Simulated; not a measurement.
# F interstitial in ZnS: how the atoms around it move

An F interstitial in ZnS, a crystal with space group F4̄3m: charge state −1, in a supercell of 55 atoms. The atoms were relaxed with r²SCAN.

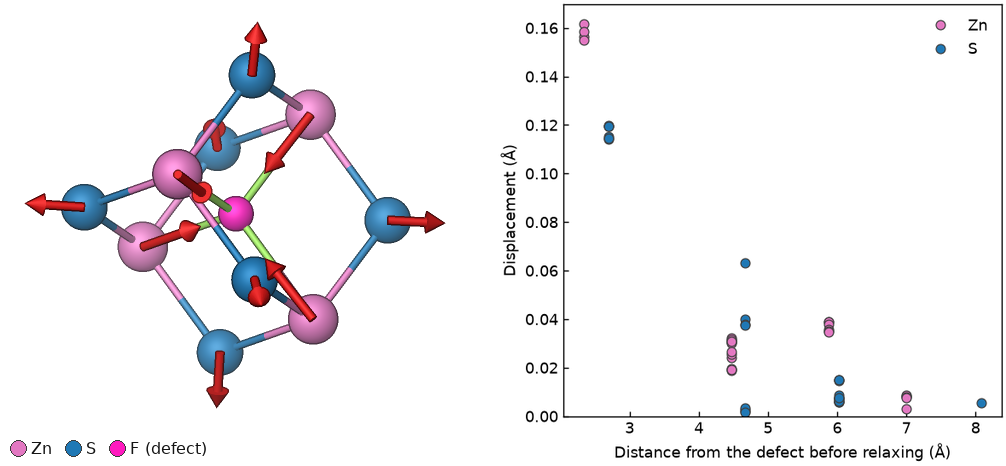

Left: the surroundings of the defect before relaxing, with arrows 9 times as long as the displacements. Right: how far each other atom moves.

The nearest neighbours of the F atom are four Zn. Their distance from it shrinks from 2.33 to 2.18 Å on average. The largest displacement of another atom is 0.16 Å; beyond 5.7 Å, half the shortest distance between a defect and its periodic image, no atom moves by more than 0.04 Å.

Run time: 4 min on 4 threads of Arm Neoverse V1, shared host (relaxation of atoms, r2SCAN, Zn27S27F, 55 atoms, charge -1, k-mesh 1×1×1, cutoff 500 eV).
